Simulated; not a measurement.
# V_O (site 1) in K2MoO4 (C2/m): charge-transition levels and formation energies, part 2 of 2

Aim: at which Fermi levels does V_O (site 1) in K2MoO4 (C2/m) change its charge? The model is a cell of 56 host atoms with 1 O taken out.

Place-levels on PBEsol runs: charge-transition levels and formation energies with image-charge correction and potential alignment at the atomic sites.

So far. Step 3 (place-levels, PBEsol): Under PBEsol the gap is 4.33 eV, (+2/+1) 2.36, (+1/0) 2.45, (0/−1) 4.33 (with band filling) eV.

## 4. Placing the levels, r2SCAN

Level of this step: place-levels on r2SCAN runs: charge-transition levels and formation energies with image-charge correction and potential alignment at the atomic sites.

r2SCAN on the same structure is run to see how far the result rests on the functional, though not on the errors that semilocal functionals share; the sampling changes too, to one point at (¼, ¼, ¼), so differences hold both changes.

Contents of qm1_M1.r2scan/input.yaml:

```yaml
crystal:
  checkpoint: "../qm1_M1.relax.run"
  host: checkpoint
total_charge: -1
basis:
  ecutwfc: 500
  xc_grid: 2
hamiltonian:
  xc: r2scan
kpoints:
  mp_grid: { grid: [1, 1, 1], shift: [0.25, 0.25, 0.25] }
magnetization:
  spin_polarized: true
  initial_magnetization: 1
  spin_locking: { lock_magnetization: hard }
scf:
  occupations: { method: fermi_dirac, width: 0.01 }
  max_iter: 60
output:
  forces: true
  eigenvalues: true
  charged_corrections:
    epsilon: [2.71, 2.75, 2.72]
    static_epsilon: [[6.43, 0.0, -0.24], [0.0, 13.84, 0.0], [-0.24, 0.0, 5.46]]
    defect_position: [0.346946, 0.727723, 0.414362]
checkpoint:
  write: "../qm1_M1.r2scan.run"
  compress: false
  write_wavefunctions: false
  write_every: 100000
```

It took 2.6 min on 4 threads of Arm Neoverse V2, shared host; peak memory 4.1 GiB; 9.9 min of CPU time.

Contents of levels.r2scan.yaml:

```yaml
host:
  run: host.r2scan.run
  levels_from: { run: edges.r2scan.run }
states: [qm1_M1.r2scan.run, q0.r2scan.run, qp1_M1.r2scan.run, qp2.r2scan.run, qp2_M2.r2scan.run]
geometry_from:
  qm1_M1.r2scan.run: qm1_M1.relax.run
  q0.r2scan.run: q0.relax.run
  qp1_M1.r2scan.run: qp1_M1.relax.run
  qp2.r2scan.run: qp2.relax_smeared.run
  qp2_M2.r2scan.run: qp2_M2.relax_smeared.run
  host.r2scan.run: host.relax.run
chemical_potentials:
  O:
    energy: -565.983079
    dataset: "<sha256 of the dataset>"
```

Started as:

```
> dft place-levels levels.r2scan.yaml -- --threads 4 --pin off --max-ram 7536MiB
```

Numbers of over 12 decimals in the logs are rounded to 6 here.

The program printed:

```text
(+2/+1) 2.440 eV above the valence edge, 2.321 eV under the conduction edge
(+1/0) 2.657 eV above the valence edge, 2.104 eV under the conduction edge
[...]
formation energy of charge +2: -0.121 eV with the Fermi level at the valence edge
formation energy of charge +1: +2.319 eV with the Fermi level at the valence edge
formation energy of charge 0: +4.976 eV with the Fermi level at the valence edge
formation energy of charge -1: +9.737 eV with the Fermi level at the valence edge
  edges by r2scan of host.levels_from (edges.r2scan.run), its mesh sampled to repeats of 29.99 Å (the valence edge +0.136 eV and the conduction edge -0.057 eV from those of the host's own run), gap 4.761 eV; the host is sampled to repeats of 9.64 Å
[... the lines on each state left out ...]
```

The job ended after 0.28 s (4 threads).

Under r2SCAN the gap is 4.76 eV, (+2/+1) 2.44, (+1/0) 2.66, (0/−1) 4.76 (with band filling) eV; the stage before (PBEsol, at other k-points) gave a gap of 4.33 eV and levels within 0.43 eV of these.

## 5. A changed set-up

In this try the input is made faulty on purpose, to show what that does.

Another version of the file is tried.

levels.try0.yaml is levels.point.yaml with these lines changed:

```diff
-  run: host.point.run
+  run: qm1_M1.point.run
```

Started as:

```
> dft place-levels levels.try0.yaml -- --threads 4 --pin off --max-ram 7536MiB
```

The program printed:

```text
Error: geometry_from (host.point.run): no state or end of a change is of that run, nor, for geometry_from, the host
```

Elapsed: 0.01 s, on 4 threads of Arm Neoverse V2, shared host.

The change: a defect cell named as host.

No levels were formed: the file was rejected.

## 6. What a wrong or other choice does

In this try the input is made faulty on purpose, to show what that does.

Another version of the file is tried.

levels.try1.yaml is levels.point.yaml with these lines changed:

```diff
-  O:
-    energy: -558.282649
-    dataset: "<sha256 of the dataset>"
+  O: -558.282649
```

Started as:

```
> dft place-levels levels.try1.yaml -- --threads 4 --pin off --max-ram 7536MiB
```

The program printed:

```text
Error: YAML parse error: error: line 13 column 3: chemical_potentials.O: expected a mapping of `energy` and `dataset` (the content sha256 that the runs behind the energy print of the element's pseudopotential file), got a number
  --> <input>:13:3
   |
11 |   host.point.run: host.relax.run
12 | chemical_potentials:
13 |   O: -558.282649
   |   ^ chemical_potentials.O: expected a mapping of `energy` and `dataset` (the content sha256 that the runs behind the energy print of the element's pseudopotential file), got a number
14 | epsilon: [2.71, 2.75, 2.72]
15 | static_epsilon:
   |
```

Elapsed: 0.01 s, on 4 threads of Arm Neoverse V2, shared host.

The change: chemical potentials as bare numbers.

The command refused this file.

## 7. Side by side

Levels between neighbouring charges, in eV above each run's own valence top:

```tsv
	gap (eV)	(+2/+1)	(+1/0)	(0/−1)	CPU time a state at this stage (restarts are quicker than cold starts)
PBEsol, 2×2×2 shifted mesh	4.33	2.36	2.45	4.33	8.6 min
r2SCAN on PBEsol structures, (¼, ¼, ¼)	4.76	2.44	2.66	4.76	6.2 min
```

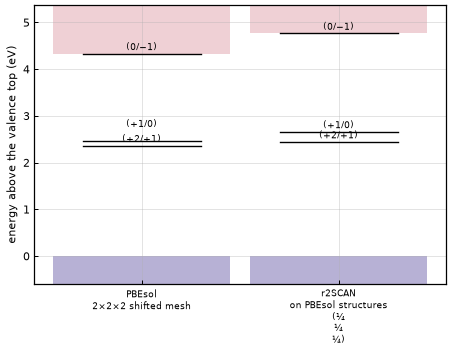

Levels between stable charges at each rung, each against its own band edges (shaded).

## 8. What came out

| Item | Value |
| --- | --- |
| gap of the host | 4.33 eV (PBEsol) |
| level (plus 2/plus 1) | 2.36 eV above the valence top |
| level (plus 1/0) | 2.45 eV above the valence top |
| level (0/minus 1) | 4.33 eV above the valence top, at the conduction bottom (4.46 eV above the valence top without the band-filling term) |
| lowest of the charges placed, just above the valence top (0.02 eV) | +2 |
| lowest of the charges placed, just below the conduction bottom (0.02 eV) | 0 |
| lowest formation energy at mid-gap of the charges run, elemental references | 4.40 eV |

What this shows: Of the charges placed (−1, 0, +1 and +2), the lowest changes at 2.36 eV (+2/+1) and 2.45 eV (+1/0) above the valence top, in a gap of 4.33 eV. Charges above +2 were not placed, so these runs say nothing of levels that involve them. States placed: +2 at 0 μB and 2 μB; +1 at 1 μB; 0 at 0 μB; −1 at 1 μB. Other spin states or structures, where not listed, weren't placed. The program finds carriers beyond a band edge of the host and adds a band-filling term at charge −1 (-0.13 eV); steps to such a charge show no bound level, and a defect level inside a band would be read the same way. The program doubts the alignment of potentials for at least one state, a sign that the cell is small. Limits: PBEsol makes the gap too small and tends to spread out bound carriers; where a gas molecule sets a chemical potential or the host's formation energy, its binding is uncorrected; force components of up to 0.13 eV/Å remain in a run at the final settings.

[Logs are printed without paths, hosts, clocks, repeated set-up lines and the standing remarks that a program may print on its own settings, such as how far it seeks lower states.]

[Hosts, paths, dates, database ids (printed as entryN), source tags and the programs' standing remarks are cut or masked in the printed files.]

[Where a table of states has a column of steps, it counts the stored structures, which are thinned; the runs took as many ionic steps or more.]

[A defect's name tells the site on which it was built; relaxed atoms can leave that site.]

[For some hosts the program warned that the k-mesh of the response run may be too coarse for force constants and the static dielectric constant; such warnings are not shown here.]
